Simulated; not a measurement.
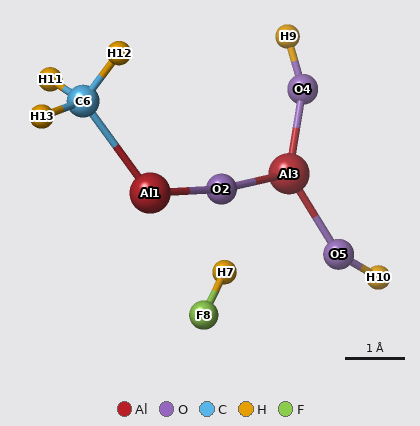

**Figure 1.** The structure as given in the input (ball-and-stick view, seen at a tilt; atoms are numbered from 1 in the order of the input). Sticks mark near contacts.

## Geometry relaxation, with input and output: CH6Al2FO3 (part 1 of 2)

CH6Al2FO3, multiplicity 2, computed with UKS PBE0-D4/def2-SVP.

The input holds or restrains some coordinates. Figures and captions count atoms from 1; the log counts them from 0 in places.

Input file:
```yaml
crystal:
  periodic: [false, false, false]
  atoms:
    - {symbol: Al, position_ang: [0.006000, -1.473300, -0.511100]}
    - {symbol: O, position_ang: [0.470800, 0.066800, 0.084300]}
    - {symbol: Al, position_ang: [0.734000, 1.652300, 0.661400]}
    - {symbol: O, position_ang: [-0.467400, 2.761600, 0.916500]}
    - {symbol: O, position_ang: [2.344800, 1.933500, 0.927500]}
    - {symbol: C, position_ang: [-1.906400, -1.997900, -0.906500]}
    - {symbol: H, position_ang: [1.775700, -0.660700, -0.036300]}
    - {symbol: F, position_ang: [2.285200, -1.507100, -0.283300]}
    - {symbol: H, position_ang: [-1.393800, 2.949700, 0.882300]}
    - {symbol: H, position_ang: [2.996200, 2.559000, 1.209700]}
    - {symbol: H, position_ang: [-2.344200, -1.340300, -1.661600]}
    - {symbol: H, position_ang: [-2.525000, -1.920200, -0.008900]}
    - {symbol: H, position_ang: [-1.975900, -3.023300, -1.273900]}
basis:
  gaussian: {orbitals: def2-SVP}
magnetization: {spin_polarized: true, initial_magnetization: 1}
hamiltonian: {xc: pbe0, dispersion: d4}
relax: {f_tol: 0.04, max_steps: 150, escape_saddle: false, constraints: [{distance: [0, 7]}, {distance: [1, 6]}, {distance: [0, 1]}, {distance: [6, 7]}]}
```

Command:
```bash
dft run in.yaml --threads 4 --pin off --events-out ev --progress --plain --max-ram 46080MiB --backend cpu
```

The program's output:
```
Functional definition: PBE0
  name "PBE0"
  cite "Adamo & Barone, J. Chem. Phys. 110, 6158 (1999) doi:10.1063/1.478522"
  cite "Perdew, Burke & Ernzerhof, Phys. Rev. Lett. 77, 3865 (1996) doi:10.1103/PhysRevLett.77.3865"
  parent pbe
  parameter a = 0.25
  parameter kappa = 0.804
  parameter beta = 0.06672455060314922
  exchange = (1 - a)*pbe_x(kappa = kappa, mu = beta*pi^2/3) + a*exact_x
  correlation = pbe_c(beta = beta)
1381 factors; integrals over basis functions are off by at most 3.5e-4 eV
mean field evaluation 1: about -23144.2679 eV, gradient 7.0e1 eV
mean field evaluation 2: about -23121.5796 eV, gradient 1.0e2 eV
mean field evaluation 4: about -23162.5383 eV, gradient 5.7e0 eV
mean field evaluation 8: about -23162.6946 eV, gradient 6.7e-2 eV
mean field evaluation 16: about -23162.6947 eV, gradient 5.6e-5 eV
mean field -23162.69470020 eV, -851.2133299940 hartree, gradient 5.7e-5 eV, S^2 0.752822; 0 other end points of the search recorded, 0 dependent functions left out
the calculation of the forces begins
reference -23162.69474113 eV, -851.2133314981 hartree; 36, 35 occupied and 100, 101 virtual orbitals, 1381 factors
relax step   1: F+E_penalty+E_count = -23162.91328209 eV  Δ(F+E_penalty+E_count) = +0.000e0 eV  max|allowed force component| = 6.624e-1 eV/Å  Δτ_max = 0.0000 Å  (31 SCF iters, accepted)
  distance Al 0 - F 7 held at 2.290805 Å   reaction = -5.0109e-1 eV/Å
  distance O 1 - H 6 held at 1.498854 Å   reaction = +2.2149e-2 eV/Å
  distance Al 0 - O 1 held at 1.715357 Å   reaction = -1.3852e0 eV/Å
  distance H 6 - F 7 held at 1.018328 Å   reaction = +1.5257e0 eV/Å
these checks for a lower state are left out or cut short: starts, cluster_reference, orbital_swaps, neighbouring_geometries, increment
1381 factors; integrals over basis functions are off by at most 3.7e-4 eV
mean field -23162.84559180 eV, -851.2188751580 hartree, gradient 1.8e-5 eV, S^2 0.752636; 0 other end points of the search recorded, 0 dependent functions left out
[... from here on the field's lines of each further geometry are left out, up to the last ...]
relax step   2: F+E_penalty+E_count = -23163.07178115 eV  Δ(F+E_penalty+E_count) = -1.585e-1 eV  max|allowed force component| = 3.714e-1 eV/Å  Δτ_max = 0.1564 Å  (34 SCF iters, accepted)
relax step   3: F+E_penalty+E_count = -23163.12854615 eV  Δ(F+E_penalty+E_count) = -5.676e-2 eV  max|allowed force component| = 4.102e-1 eV/Å  Δτ_max = 0.1961 Å  (33 SCF iters, accepted)
relax step   4: F+E_penalty+E_count = -23163.15583634 eV  Δ(F+E_penalty+E_count) = -2.729e-2 eV  max|allowed force component| = 4.012e-1 eV/Å  Δτ_max = 0.1348 Å  (33 SCF iters, accepted)
relax step   5: F+E_penalty+E_count = -23163.19732681 eV  Δ(F+E_penalty+E_count) = -4.149e-2 eV  max|allowed force component| = 4.733e-1 eV/Å  Δτ_max = 0.1933 Å  (33 SCF iters, accepted)
relax step   6: F+E_penalty+E_count = -23163.26388600 eV  Δ(F+E_penalty+E_count) = -6.656e-2 eV  max|allowed force component| = 6.897e-1 eV/Å  Δτ_max = 0.1902 Å  (32 SCF iters, accepted)
relax step   7: F+E_penalty+E_count = -23163.36625288 eV  Δ(F+E_penalty+E_count) = -1.024e-1 eV  max|allowed force component| = 7.360e-1 eV/Å  Δτ_max = 0.1902 Å  (33 SCF iters, accepted)
relax step   8: F+E_penalty+E_count = -23163.46437256 eV  Δ(F+E_penalty+E_count) = -9.812e-2 eV  max|allowed force component| = 4.758e-1 eV/Å  Δτ_max = 0.2037 Å  (33 SCF iters, accepted)
relax step   9: F+E_penalty+E_count = -23163.55309660 eV  Δ(F+E_penalty+E_count) = -8.872e-2 eV  max|allowed force component| = 5.043e-1 eV/Å  Δτ_max = 0.1884 Å  (32 SCF iters, accepted)
relax step  10: F+E_penalty+E_count = -23163.60515512 eV  Δ(F+E_penalty+E_count) = -5.206e-2 eV  max|allowed force component| = 3.996e-1 eV/Å  Δτ_max = 0.1000 Å  (34 SCF iters, accepted)
relax step  11: F+E_penalty+E_count = -23163.65509107 eV  Δ(F+E_penalty+E_count) = -4.994e-2 eV  max|allowed force component| = 3.339e-1 eV/Å  Δτ_max = 0.1965 Å  (31 SCF iters, accepted)
relax step  12: F+E_penalty+E_count = -23163.67551920 eV  Δ(F+E_penalty+E_count) = -2.043e-2 eV  max|allowed force component| = 2.747e-1 eV/Å  Δτ_max = 0.1171 Å  (31 SCF iters, accepted)
relax step  13: F+E_penalty+E_count = -23163.68554359 eV  Δ(F+E_penalty+E_count) = -1.002e-2 eV  max|allowed force component| = 1.448e-1 eV/Å  Δτ_max = 0.0660 Å  (32 SCF iters, accepted)
relax step  14: F+E_penalty+E_count = -23163.69307928 eV  Δ(F+E_penalty+E_count) = -7.536e-3 eV  max|allowed force component| = 1.127e-1 eV/Å  Δτ_max = 0.1111 Å  (32 SCF iters, accepted)
relax step  15: F+E_penalty+E_count = -23163.69909777 eV  Δ(F+E_penalty+E_count) = -6.018e-3 eV  max|allowed force component| = 2.673e-1 eV/Å  Δτ_max = 0.1952 Å  (31 SCF iters, accepted)
relax step  16: F+E_penalty+E_count = -23163.70252159 eV  Δ(F+E_penalty+E_count) = -3.424e-3 eV  max|allowed force component| = 2.943e-1 eV/Å  Δτ_max = 0.1214 Å  (32 SCF iters, accepted)
relax step  17: F+E_penalty+E_count = -23163.70736614 eV  Δ(F+E_penalty+E_count) = -4.845e-3 eV  max|allowed force component| = 2.345e-1 eV/Å  Δτ_max = 0.1349 Å  (32 SCF iters, accepted)
relax step  18: F+E_penalty+E_count = -23163.71036607 eV  Δ(F+E_penalty+E_count) = -3.000e-3 eV  max|allowed force component| = 1.604e-1 eV/Å  Δτ_max = 0.1504 Å  (32 SCF iters, accepted)
relax step  19: F+E_penalty+E_count = -23163.71161383 eV  Δ(F+E_penalty+E_count) = -1.248e-3 eV  max|allowed force component| = 2.722e-1 eV/Å  Δτ_max = 0.1291 Å  (32 SCF iters, accepted)
relax step  20: F+E_penalty+E_count = -23163.71315423 eV  Δ(F+E_penalty+E_count) = -1.540e-3 eV  max|allowed force component| = 1.281e-1 eV/Å  Δτ_max = 0.0352 Å  (33 SCF iters, accepted)
relax step  21: F+E_penalty+E_count = -23163.71327229 eV  Δ(F+E_penalty+E_count) = -1.181e-4 eV  max|allowed force component| = 1.222e-1 eV/Å  Δτ_max = 0.0392 Å  (32 SCF iters, accepted)
relax step  22: F+E_penalty+E_count = -23163.71500120 eV  Δ(F+E_penalty+E_count) = -1.729e-3 eV  max|allowed force component| = 2.758e-2 eV/Å  Δτ_max = 0.0282 Å  (33 SCF iters, accepted)
relax step  23: F+E_penalty+E_count = -23163.71540611 eV  Δ(F+E_penalty+E_count) = -4.049e-4 eV  max|allowed force component| = 2.729e-2 eV/Å  Δτ_max = 0.0455 Å  (33 SCF iters, accepted)
relax step  24: F+E_penalty+E_count = -23163.71577321 eV  Δ(F+E_penalty+E_count) = -3.671e-4 eV  max|allowed force component| = 4.931e-2 eV/Å  Δτ_max = 0.0701 Å  (32 SCF iters, accepted)
relax step  25: F+E_penalty+E_count = -23163.71597656 eV  Δ(F+E_penalty+E_count) = -2.033e-4 eV  max|allowed force component| = 4.683e-2 eV/Å  Δτ_max = 0.0359 Å  (33 SCF iters, accepted)
relax step  26: F+E_penalty+E_count = -23163.71620954 eV  Δ(F+E_penalty+E_count) = -2.330e-4 eV  max|allowed force component| = 9.679e-2 eV/Å  Δτ_max = 0.0844 Å  (32 SCF iters, accepted)
relax step  27: F+E_penalty+E_count = -23163.71611368 eV  Δ(F+E_penalty+E_count) = +9.586e-5 eV  max|allowed force component| = 1.537e-1 eV/Å  Δτ_max = 0.0429 Å  (32 SCF iters, rejected (line search))
relax step  28: F+E_penalty+E_count = -23163.71670388 eV  Δ(F+E_penalty+E_count) = -4.943e-4 eV  max|allowed force component| = 6.760e-2 eV/Å  Δτ_max = 0.0188 Å  (33 SCF iters, accepted)
relax step  29: F+E_penalty+E_count = -23163.71707527 eV  Δ(F+E_penalty+E_count) = -3.714e-4 eV  max|allowed force component| = 5.392e-3 eV/Å  Δτ_max = 0.0195 Å  (33 SCF iters, accepted)
the calculation of the forces begins
reference -23163.49070768 eV, -851.2425827292 hartree; 36, 35 occupied and 100, 101 virtual orbitals, 1381 factors
relax step  30: F+E_penalty+E_count = -23163.71727816 eV  Δ(F+E_penalty+E_count) = -2.029e-4 eV  max|allowed force component| = 2.693e-2 eV/Å  Δτ_max = 0.0516 Å  (32 SCF iters, accepted)
  distance Al 0 - F 7 held at 2.290805 Å   reaction = +4.1236e-1 eV/Å
  distance O 1 - H 6 held at 1.498854 Å   reaction = -1.1550e-1 eV/Å
  distance Al 0 - O 1 held at 1.715357 Å   reaction = -1.5335e0 eV/Å
  distance H 6 - F 7 held at 1.018328 Å   reaction = +1.0161e0 eV/Å
1381 factors; integrals over basis functions are off by at most 5.2e-4 eV
mean field evaluation 224: about -23145.2672 eV, gradient 6.9e1 eV
```

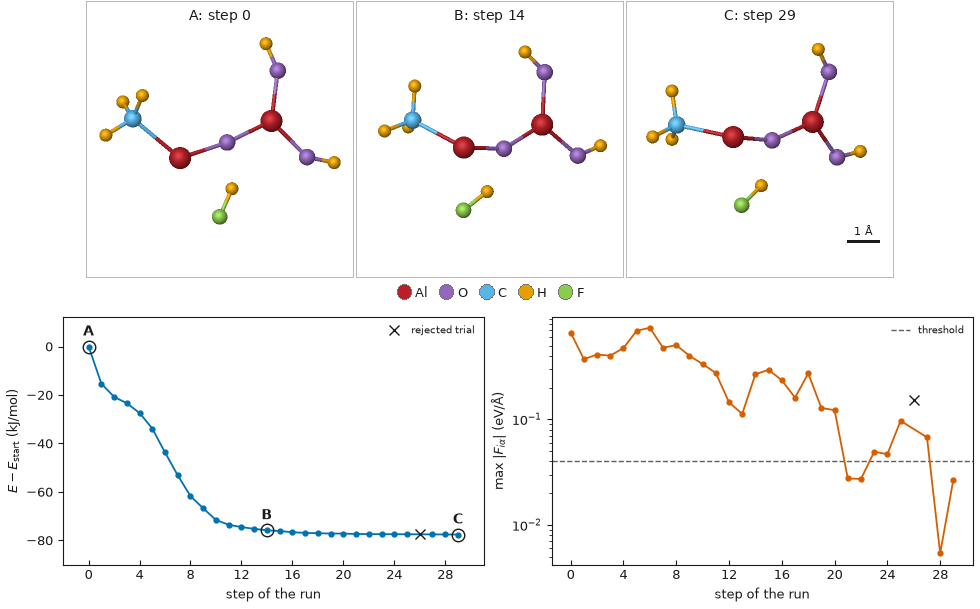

**Figure 2.** Frames of the restrained relaxation (ball-and-stick view, seen at a tilt) above the curves, on which the letters mark them (the first geometry is step 0 here and step 1 in the log).

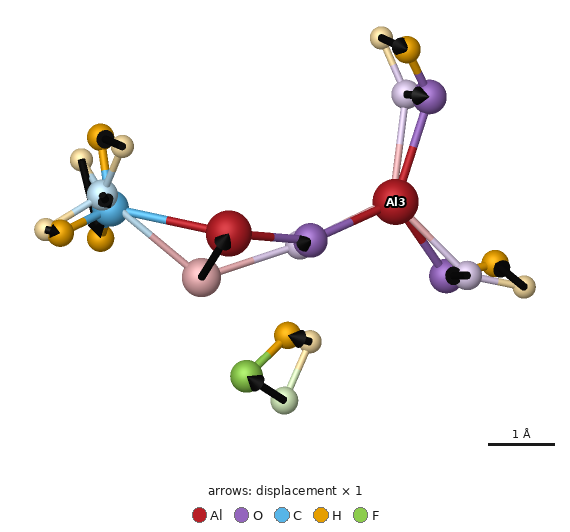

**Figure 3.** Start (faint) and end (solid) with the displacements as black arrows, at true length (ball-and-stick view, seen at a tilt). The two geometries are laid on each other by the best rigid fit. H11 moves most after the best rigid fit: 1.28 Å. Largest moves by element: H 1.28 Å, Al 1.16 Å, F 0.85 Å, O 0.72 Å, C 0.33 Å. Among the contacts that change: Al1–C6 2.022 → 1.969 Å, Al3–O4 1.655 → 1.690 Å, Al3–O5 1.657 → 1.691 Å, O4–H9 0.946 → 0.957 Å. Among the angles that change: Al3–O5–H10 146.1° → 124.7°, Al3–O4–H9 147.0° → 128.2°, Al1–O2–Al3 173.1° → 155.1°. After 29 geometry steps the energy has fallen by 77.6 kJ/mol. Largest force component: 0.66 eV/Å at the start, 0.027 eV/Å at the end. The line search rejected the trial step at point 26 (counted from 0) and went back. (Atoms are counted from 1 in the order of the input.)

```
mean field -23163.49066937 eV, -851.2425813216 hartree, gradient 1.1e-5 eV, S^2 0.751687; 1 other end points of the search recorded, 0 dependent functions left out
the calculation of the forces begins
reference -23163.49070768 eV, -851.2425827292 hartree; 36, 35 occupied and 100, 101 virtual orbitals, 1381 factors
Total energy: -23163.71731646 eV, -851.2509104484 hartree
Atom 0 at    -0.462365    -1.483543     0.435525 Å, force    -0.429921    -1.375733    -0.136503 eV/Å
Atom 1 at     0.443165    -0.026720     0.424109 Å, force     0.728118     1.375959     0.032020 eV/Å
Atom 2 at     0.747103     1.611893     0.801128 Å, force     0.022903     0.005419    -0.010710 eV/Å
Atom 3 at    -0.361516     2.617041     1.587009 Å, force    -0.025433    -0.000824     0.010735 eV/Å
Atom 4 at     2.261092     2.204014     0.336963 Å, force    -0.023164    -0.010430     0.007888 eV/Å
Atom 5 at    -1.600918    -1.845817    -1.129385 Å, force     0.001656    -0.001751     0.001359 eV/Å
Atom 6 at     1.496094    -0.925204    -0.150898 Å, force     0.214304    -1.048506    -0.281437 eV/Å
Atom 7 at     1.632330    -1.905579    -0.390263 Å, force    -0.511749     1.054194     0.387481 eV/Å
Atom 8 at    -1.233272     2.394514     1.914478 Å, force     0.026931     0.001078    -0.010040 eV/Å
Atom 9 at     2.565410     3.099696     0.487853 Å, force    -0.004908    -0.004267    -0.000656 eV/Å
Atom 10 at    -1.128072    -1.449083    -2.043354 Å, force     0.000801     0.000867     0.001651 eV/Å
Atom 11 at    -2.586812    -1.365826    -1.009278 Å, force     0.000942     0.001841     0.000119 eV/Å
Atom 12 at    -1.772239    -2.925287    -1.263786 Å, force    -0.000481     0.002153    -0.001908 eV/Å
Dipole moment:    -0.286706     0.472702     0.197685 e Å
```

Trajectory as extended XYZ (Å, eV, eV/Å), 17 of the 30 frames kept, from step=1 to step=30:
```
13
Properties=species:S:1:pos:R:3:forces:R:3 step=1 energy=-23162.91328
Al    0.0060   -1.4733   -0.5111   -1.1235  -1.8825  -0.7703
O     0.4708    0.0668    0.0843    0.2237   0.5704   0.2197
Al    0.7340    1.6523    0.6614   -0.1446  -0.2804  -0.1166
O    -0.4674    2.7616    0.9165    0.0647   0.4362   0.1592
O     2.3448    1.9335    0.9275    0.3237  -0.1901  -0.0297
C    -1.9064   -1.9979   -0.9065    0.4004   0.5391   0.2294
H     1.7757   -0.6607   -0.0363    1.2493  -0.7872  -0.1444
F     2.2852   -1.5071   -0.2833   -0.5271   1.3361   0.4137
H    -1.3938    2.9497    0.8823   -0.3167  -0.0613  -0.0543
H     2.9962    2.5590    1.2097    0.0888   0.3065   0.1155
H    -2.3442   -1.3403   -1.6616   -0.1629   0.2732  -0.3035
H    -2.5250   -1.9202   -0.0089   -0.2346   0.0373   0.3682
H    -1.9759   -3.0233   -1.2739    0.1590  -0.2973  -0.0869
13
Properties=species:S:1:pos:R:3:forces:R:3 step=3 energy=-23163.12855
Al    0.1169   -1.6670   -0.5480   -0.9205  -1.2285  -0.4824
O     0.5441   -0.1109    0.0340    0.4634   1.5011   0.5692
Al    0.6823    1.5028    0.6039   -0.1995  -0.1876  -0.0922
O    -0.5956    2.5532    0.8328   -0.0323   0.2535   0.0859
O     2.2741    1.9190    0.9085    0.2517  -0.0243   0.0186
C    -1.8715   -1.7991   -0.8359   -0.0193  -0.2363  -0.1179
H     1.9388   -0.6577   -0.0161    0.5526  -1.2380  -0.3890
F     2.3883   -1.5319   -0.2823   -0.1485   1.1224   0.3706
H    -1.5413    2.6608    0.7720    0.0999  -0.1742  -0.0491
H     2.8421    2.6268    1.2078   -0.2760  -0.0432  -0.0419
H    -2.2290   -1.0468   -1.5696    0.0941  -0.1223   0.1060
H    -2.4245   -1.6352    0.1120    0.1197  -0.0329  -0.1200
H    -2.1246   -2.8140   -1.2191    0.0146   0.4102   0.1422
13
Properties=species:S:1:pos:R:3:forces:R:3 step=5 energy=-23163.19733
Al    0.1552   -1.7797   -0.4502   -0.9941  -1.2596  -0.2938
O     0.6375   -0.2108    0.0482    0.6036   1.3730   0.5248
Al    0.6580    1.4144    0.5841   -0.0391   0.0266  -0.0432
O    -0.6915    2.3855    0.8033   -0.2131   0.1601   0.0509
O     2.2167    1.9775    0.8674    0.2481   0.1708   0.0796
C    -1.8182   -1.6577   -0.8071   -0.2090  -0.1775  -0.3011
H     2.0168   -0.7901   -0.0427    0.4817  -1.1389  -0.4078
F     2.4402   -1.6717   -0.3265   -0.2023   1.1111   0.3045
H    -1.6464    2.3612    0.7268    0.3030  -0.1474  -0.0271
H     2.6558    2.7826    1.1546   -0.3625  -0.2807  -0.1116
H    -2.0235   -0.8272   -1.5211    0.0443  -0.2553   0.1666
H    -2.3066   -1.3913    0.1538    0.0797  -0.0557  -0.1164
H    -2.2941   -2.5928   -1.1907    0.2596   0.4733   0.1744
```

Timing: the PBE0-D4/def2-SVP run behind this (13 atoms in its input) took 2.1 min of wall time on 4 threads of AMD EPYC 7R13. The host was shared, and the program was a development build.
